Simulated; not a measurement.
# Single-point calculation, with input and output: LaSe

LaSe (2 atoms in the cell), computed with DFT, PBE, all-electron LAPW, Dirac equation with spin-orbit coupling.

The structure derives from an entry of the Crystallography Open Database. It belongs to a series of runs on one base structure; here: spin-orbit coupling on. Figures and captions count atoms from 1; the log counts them from 0 in places.

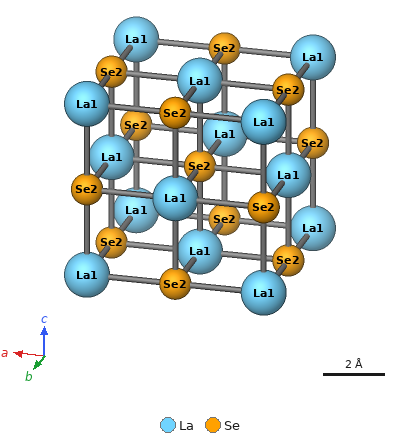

Figure 1. The input geometry (ball-and-stick view of the cell 4 times as large as that of the calculation, set on its symmetry axes, seen at an oblique angle; atoms are numbered from 1 in the order of the input).

Input file
```yaml
crystal:
  lattice:
    - [0.0, 3.024, 3.024]
    - [3.024, 0.0, 3.024]
    - [3.024, 3.024, 0.0]
  atoms:
    - { symbol: La, position: [0.0, 0.0, 0.0] }
    - { symbol: Se, position: [0.5, 0.5, 0.5] }
kpoints:
  mp_grid: { grid: [7, 7, 7] }
  band_path:
    path:
      - [0.0, 0.0, 0.0]
      - [0.5, 0.0, 0.5]
      - [0.625, 0.25, 0.625]
      - [0.375, 0.375, 0.75]
      - [0.0, 0.0, 0.0]
      - [0.5, 0.5, 0.5]
      - [0.5, 0.25, 0.75]
      - [0.5, 0.0, 0.5]
    npoints: 5
scf:
  occupations: { method: fermi_dirac, width: 0.02 }
hamiltonian:
  xc: pbe
  pseudopotentials: { kind: all_electron, lapw: { basis_error: 0.00025 } }
output:
  forces: true
  stress: true
  eigenvalues: true
magnetization:
  noncollinear: true
  spin_orbit: true
```

Output
```
LAPW: plane waves up to 7.324 Å⁻¹, error target 2.5e-4 eV per atom; Dirac's equation on spinors; Se in spheres of 1.488 Å, 24 of its electrons in bands; La in spheres of 1.536 Å, 29 of its electrons in bands (how accurate: hamiltonian.pseudopotentials.lapw.basis_error, Limitations)
Engine: dft, aarch64-unknown-linux-gnu
Pseudopotentials: kind: all_electron
Pseudopotential: La, LAPW, valence charge 29, lapw/all_electron/dirac/gaussian/La, Dirac's equation, gaussian nucleus
Pseudopotential: Se, LAPW, valence charge 24, lapw/all_electron/dirac/gaussian/Se, Dirac's equation, gaussian nucleus
Functional definition: PBE
  parameter kappa = 0.804
  parameter beta = 0.06672455060314922
  exchange = pbe_x(kappa = kappa, mu = beta*pi^2/3)
  correlation = pbe_c(beta = beta)
non-collinear run that drives no moment, with spin-orbit: no starting moment large enough to seed its density (crystal.atoms[].spin), no starting occupations that ask for one, no magnetisation constraint and no magnetic field, so the semilocal B_xc is pinned to zero
Crystal: 2 atoms, lattice volume = 55.306 Å³
Basis set: ecut = 204.3661489455951 eV, 339 PW (Γ), exchange–correlation at level 2
Bands: 64, of which v1, the nominal top of the filled ones, is band 53 counted from 1 (52 counted from 0)
Symmetry: 48 space group operations + 48 with time reversal
Magnetic group: BNS 225.117 (UNI 1619), of the structure as read, at distance tolerance 3.8e-5 Å
k-points: 20 of 343
Non-local potential: La, projectors of the file, none
Non-local potential: Se, projectors of the file, none
Initial density: superposition of atomic densities (chi_scale 0.1, normalization cell, long waves kept (reshape's long-wave potential 0.00 eV rms))
Initial wavefunctions: plane waves of lowest kinetic energy (no species holds an atomic orbital)
Functional: x = pbe(κ = 0.804, μ = 0.2195149727645171), c = pbe(β = 0.06672455060314922)
iter 1 solved again at ethr=4.68e-4 eV; its pass at ethr=1.00e-1 eV (dr2=2.48e-1 eV) is discarded
SCF iter   1: F=—  HF=-297357.198705 eV  |F-HF|=—  |Δ(HF+E_count)|=         —  Δρ=1.49e-2  dr2=2.48e-1  dr2_m=0.00e0 (ungated)  ethr=4.68e-4  |M|=0.00e0 ∫|m|=0.00e0 μB  β_m=0.30  ⟨swp⟩=2.0  Hψ=8003  notcnv=0
preconditioner: auto → Kerker (q_TF=auto, 2.709 Å⁻¹)  [metal: Δε(μ)=0.034 eV  Ē_g=11.685 eV  σ=0.020 eV  W_gap=0.36  n_scr=14 (ndim 8)  ℏωp=19.3 eV  f_vac=0.000  D(μ)=2.84/eV (n_scr^D=26)]
spin=Noncollinear: Kerker preconditioning applied to the charge; magnetization (m_x, m_y, m_z) channels mix plain (no charge-response kernel on spin).
SCF iter   2: F=—  HF=-297357.166077 eV  |F-HF|=—  |Δ(HF+E_count)|=   3.26e-2  Δρ=1.25e-2  dr2=1.85e-1  dr2_m=0.00e0 (ungated)  ethr=4.67e-4  |M|=0.00e0 ∫|m|=0.00e0 μB  β_m=0.63  ⟨swp⟩=2.1  Hψ=4144  notcnv=0
SCF iter   3: F=—  HF=-297357.132130 eV  |F-HF|=—  |Δ(HF+E_count)|=   3.39e-2  Δρ=4.83e-3  dr2=2.76e-2  dr2_m=0.00e0 (ungated)  ethr=3.48e-4  |M|=0.00e0 ∫|m|=0.00e0 μB  β_m=0.61  ⟨swp⟩=2.0  Hψ=4125  notcnv=0
SCF iter   4: F=—  HF=-297357.131887 eV  |F-HF|=—  |Δ(HF+E_count)|=   2.42e-4  Δρ=3.80e-3  dr2=1.90e-2  dr2_m=0.00e0 (ungated)  ethr=5.21e-5  |M|=0.00e0 ∫|m|=0.00e0 μB  β_m=0.79  ⟨swp⟩=2.4  Hψ=4155  notcnv=0
iter 5 solved again at ethr=3.71e-7 eV; its pass at ethr=3.59e-5 eV (dr2=1.97e-4 eV) is discarded
SCF iter   5: F=—  HF=-297357.132665 eV  |F-HF|=—  |Δ(HF+E_count)|=         —  Δρ=6.34e-4  dr2=1.98e-4  dr2_m=0.00e0 (ungated)  ethr=3.71e-7  |M|=0.00e0 ∫|m|=0.00e0 μB  β_m=0.77  ⟨swp⟩=2.4  Hψ=6688  notcnv=0
the basis was enlarged: its passes take 2.2 MiB over the memory plan, 1 of 1 planned eigensolver slots
SCF iter   6: F=—  HF=-297357.132725 eV  |F-HF|=—  |Δ(HF+E_count)|=   6.02e-5  Δρ=2.95e-4  dr2=6.42e-5  dr2_m=0.00e0 (ungated)  ethr=3.71e-7  |M|=0.00e0 ∫|m|=0.00e0 μB  β_m=0.67  ⟨swp⟩=3.0  Hψ=4054  notcnv=0
SCF iter   7: F=—  HF=-297357.132696 eV  |F-HF|=—  |Δ(HF+E_count)|=   2.98e-5  Δρ=1.76e-4  dr2=1.97e-5  dr2_m=0.00e0 (ungated)  ethr=1.21e-7  |M|=0.00e0 ∫|m|=0.00e0 μB  β_m=0.84  ⟨swp⟩=2.0  Hψ=3936  notcnv=0
SCF iter   8: F=—  HF=-297357.132707 eV  |F-HF|=—  |Δ(HF+E_count)|=   1.11e-5  Δρ=3.81e-5  dr2=1.32e-6  dr2_m=0.00e0 (ungated)  ethr=3.72e-8  |M|=0.00e0 ∫|m|=0.00e0 μB  β_m=0.80  ⟨swp⟩=3.0  Hψ=4061  notcnv=0
SCF iter   9: F=—  HF=-297357.132707 eV  |F-HF|=—  |Δ(HF+E_count)|=   5.44e-8  Δρ=1.40e-5  dr2=2.40e-7  dr2_m=0.00e0 (ungated)  ethr=2.50e-9  |M|=0.00e0 ∫|m|=0.00e0 μB  β_m=0.90  ⟨swp⟩=3.0  Hψ=4022  notcnv=0
SCF iter  10: F=-297357.132707 eV  HF=-297357.132707 eV  |F-HF|=1.31e-8  |Δ(HF+E_count)|=  4.07e-10  Δρ=5.45e-6  dr2=3.58e-8  dr2_m=0.00e0 (ungated)  ethr=4.53e-10  |M|=0.00e0 ∫|m|=0.00e0 μB  ⟨swp⟩=2.8  Hψ=3973  notcnv=0
SCF 1 converged in 10 iterations: F = -297357.132707 eV  dr2 = 3.58e-8
```

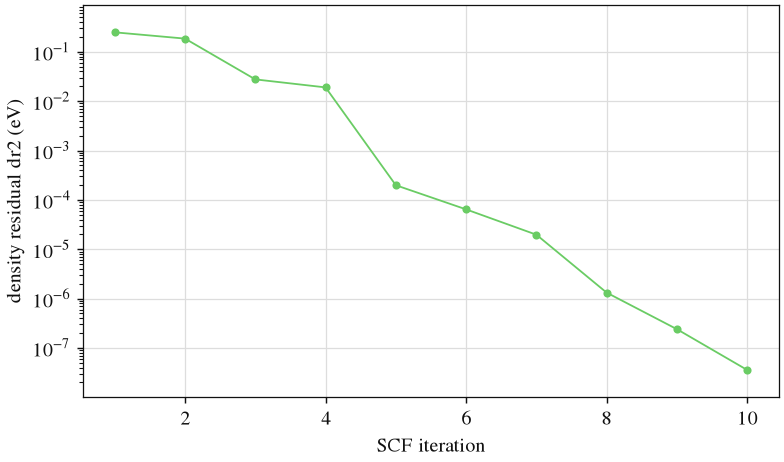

Figure 2. Convergence of the self-consistent field: density residual dr2 against the SCF iteration. The residual falls at every step.

```
NSCF: frozen V_eff on 36 k-points
SCF converged after 10 iterations
Magnetization: |M| = 0.0000 μB,  M = (+0.0000, +0.0000, +0.0000) μB
Absolute magnetization: 0.0000 μB (∫|m|)
  site 0: m = (+0.0000, +0.0000, +0.0000) μB, |m| = 0.0000 μB  (R = 1.54 Å)
  site 1: m = (+0.0000, +0.0000, +0.0000) μB, |m| = 0.0000 μB  (R = 1.49 Å)
Free energy (F): -297357.132707 eV
Harris-Foulkes:  -297357.132707 eV  (|F-HF|=1.31e-8)
Internal energy: -297357.129558 eV  (E = F + TS)
E sigma→0 (E₀):  -297357.131132 eV
Entropy (-TS):   -0.003149 eV (-1.575 meV/atom)
Fermi energy:    14.667511 eV
--- Per-component energies (eV) ---
  E_band       = -3898.488577
  E_kinetic    = 315141.271742
  E_xc         = -7953.919938
  E_electrostatic = -604544.481362  (all electrons and nuclei)
  E_smearing   = -0.003149  (= −TS)
  E_closure    = 0.000000  (closes the sum)
  E_atoms      = -297344.812383  (free atoms, spherical and without spin; not in F)
  Σ components = -297357.132707   (vs F -297357.132707, Δ=0.00e0)
  Basis errors (estimates in eV, not in F): energy 1.2e-4 per atom: plane waves 1.1e-4 (5.9e-5 summed), levels above the bands 9.2e-27, relativity 1.4e-8, radial functions 1.1e-5, core shells 1.1e-11; eigenvalues (radial functions only) 2.2e-7; not estimated: angular momenta, meshes, grids; target (lapw.basis_error) 2.5e-4; muffin-tin radii Se 1.488 Å, La 1.536 Å
--- Forces (eV/Å), atoms counted from 1 ---
  atom   1  La    -0.00000000     0.00000000     0.00000000
  atom   2  Se    -0.00000000    -0.00000000     0.00000000
  max |Σ_I F_I| component: 6.59e-25 eV/Å
--- Stress (GPa, compression-positive) ---
        2.153318       0.000000       0.000000
        0.000000       2.153318       0.000000
        0.000000       0.000000       2.153318
  P = ⅓ Tr σ = 2.1533 GPa (21.533 kbar)
--- Band table (eV; the first three rows and the last of 20) ---
  k-point 0: bands = ["-245.1149", "-245.1149", "-194.2107", "-194.2107", "-190.7630", "-190.7630", "-173.6539", "-173.6539", "-173.6539", "-173.6539", "-137.6778", "-137.6778", "-131.8069", "-131.8069", "-131.8069", "-131.8069", "-84.5629", "-84.5629", "-84.5629", "-84.5629", "-81.5963", "-81.5963", "-81.5959", "-81.5959", "-81.5959", "-81.5959", "-34.4422", "-34.4422", "-34.4422", "-34.4422", "-33.5507", "-33.5507", "-33.5507", "-33.5507", "-33.5451", "-33.5451", "-18.6370", "-18.6370", "-3.9650", "-3.9650", "-1.5153", "-1.5153", "-1.5153", "-1.5153", "0.4026", "0.4026", "11.3184", "11.3184", "11.7508", "11.7508", "11.7508", "11.7508", "14.6516", "14.6516", "14.6516", "14.6516", "14.7431", "14.7431", "15.5930", "15.5930", "15.5930", "15.5930", "15.7324", "15.7324"]
  k-point 1: bands = ["-245.1149", "-245.1149", "-194.2107", "-194.2107", "-190.7630", "-190.7630", "-173.6539", "-173.6539", "-173.6539", "-173.6539", "-137.6778", "-137.6778", "-131.8069", "-131.8069", "-131.8069", "-131.8069", "-84.5630", "-84.5630", "-84.5630", "-84.5630", "-81.5963", "-81.5963", "-81.5959", "-81.5959", "-81.5959", "-81.5959", "-34.4422", "-34.4422", "-34.4422", "-34.4422", "-33.5507", "-33.5507", "-33.5507", "-33.5507", "-33.5451", "-33.5451", "-18.6272", "-18.6272", "-4.0183", "-4.0183", "-1.7400", "-1.7400", "-1.5227", "-1.5227", "0.7330", "0.7330", "10.7838", "10.7838", "11.1686", "11.1686", "11.3181", "11.3181", "14.6416", "14.6416", "14.9272", "14.9272", "14.9760", "14.9760", "15.9159", "15.9159", "15.9351", "15.9351", "16.0213", "16.0213"]
  k-point 2: bands = ["-245.1149", "-245.1149", "-194.2107", "-194.2107", "-190.7630", "-190.7630", "-173.6539", "-173.6539", "-173.6539", "-173.6539", "-137.6778", "-137.6778", "-131.8069", "-131.8069", "-131.8069", "-131.8069", "-84.5629", "-84.5629", "-84.5629", "-84.5629", "-81.5963", "-81.5963", "-81.5959", "-81.5959", "-81.5959", "-81.5959", "-34.4422", "-34.4422", "-34.4422", "-34.4422", "-33.5508", "-33.5508", "-33.5507", "-33.5507", "-33.5451", "-33.5451", "-18.6050", "-18.6050", "-4.1457", "-4.1457", "-2.0790", "-2.0790", "-1.5392", "-1.5392", "1.3284", "1.3284", "9.7126", "9.7126", "10.4535", "10.4535", "10.6257", "10.6257", "14.8764", "14.8764", "15.5125", "15.5125", "15.5475", "15.5475", "16.1252", "16.1252", "16.1656", "16.1656", "16.2836", "16.2836"]
  k-point 19: bands = ["-245.1149", "-245.1149", "-194.2107", "-194.2107", "-190.7630", "-190.7630", "-173.6539", "-173.6539", "-173.6539", "-173.6539", "-137.6778", "-137.6778", "-131.8069", "-131.8069", "-131.8069", "-131.8069", "-84.5629", "-84.5629", "-84.5629", "-84.5629", "-81.5963", "-81.5963", "-81.5959", "-81.5959", "-81.5959", "-81.5959", "-34.4422", "-34.4422", "-34.4421", "-34.4421", "-33.5508", "-33.5508", "-33.5507", "-33.5507", "-33.5450", "-33.5450", "-18.5689", "-18.5689", "-4.2280", "-4.2280", "-2.0813", "-2.0813", "-1.8493", "-1.8493", "1.1032", "1.1032", "9.9788", "9.9788", "10.7267", "10.7267", "10.8304", "10.8304", "14.7290", "14.7290", "15.4009", "15.4009", "15.9876", "15.9876", "16.1644", "16.1644", "16.2233", "16.2233", "16.2668", "16.2668"]
```

Summary

```json
{"quantity": "outcome", "value": "converged"}
{"quantity": "space group (tolerance 0.01 Å)", "value": "Fm-3m (225)"}
{"quantity": "electrons in bands (core shells apart)", "value": "53"}
{"quantity": "free energy", "value": "−297357.1327 eV"}
{"quantity": "Fermi energy", "value": "14.668 eV"}
{"quantity": "net moment of the cell", "value": "0.00 μB"}
{"quantity": "integrated absolute moment", "value": "0.00 μB"}
{"quantity": "pressure", "value": "2.15 GPa"}
{"quantity": "largest force (length of the vector)", "value": "under 0.001 eV/Å"}
{"quantity": "hardware", "value": "1 thread of an Arm (aarch64) CPU, shared host"}
{"quantity": "wall time", "value": "1.9 min"}
{"quantity": "peak memory", "value": "0.49 GiB"}
```
